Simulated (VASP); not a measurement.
# The band structure of CaPd₂As₂, by element

CaPd₂As₂ (space group I4/mmm, No. 139), with a = 4.317 Å and c = 10.229 Å. Computed with rev-vdW-DF2 in VASP (7 × 7 × 7 k-points). The size of the dots shows how much of each state lies on each element, as shares of the weight projected on atoms.

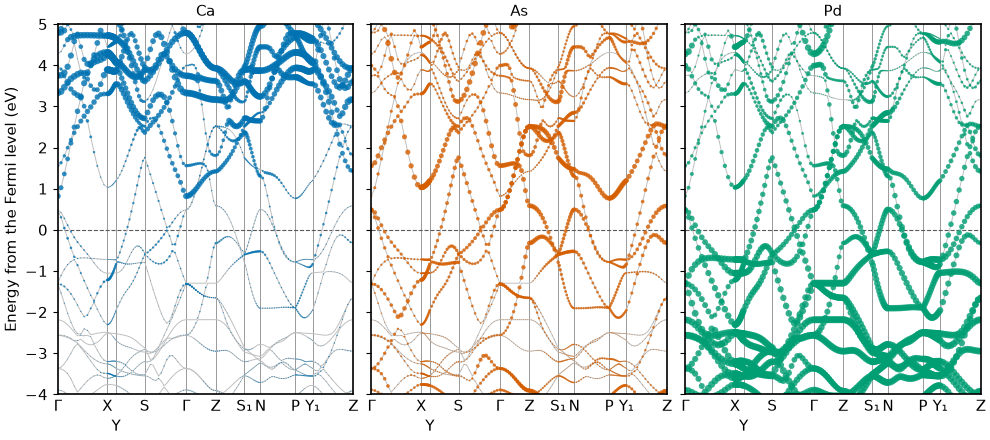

Within 0.3 eV of the Fermi level the states on these lines have 63 % of their weight on Pd, 31 % on As and 6 % on Ca. The run leaves out spin–orbit coupling, which splits some of these bands by up to a few tenths of an eV.

The run (VASP, SCF and bands, rev-vdW-DF2, CaAs2Pd2, 5 atoms, k-mesh 7×7×7, cutoff 400 eV) took 4.2 min on 4 MPI ranks of AMD EPYC 7R43 (Zen 3), shared host.
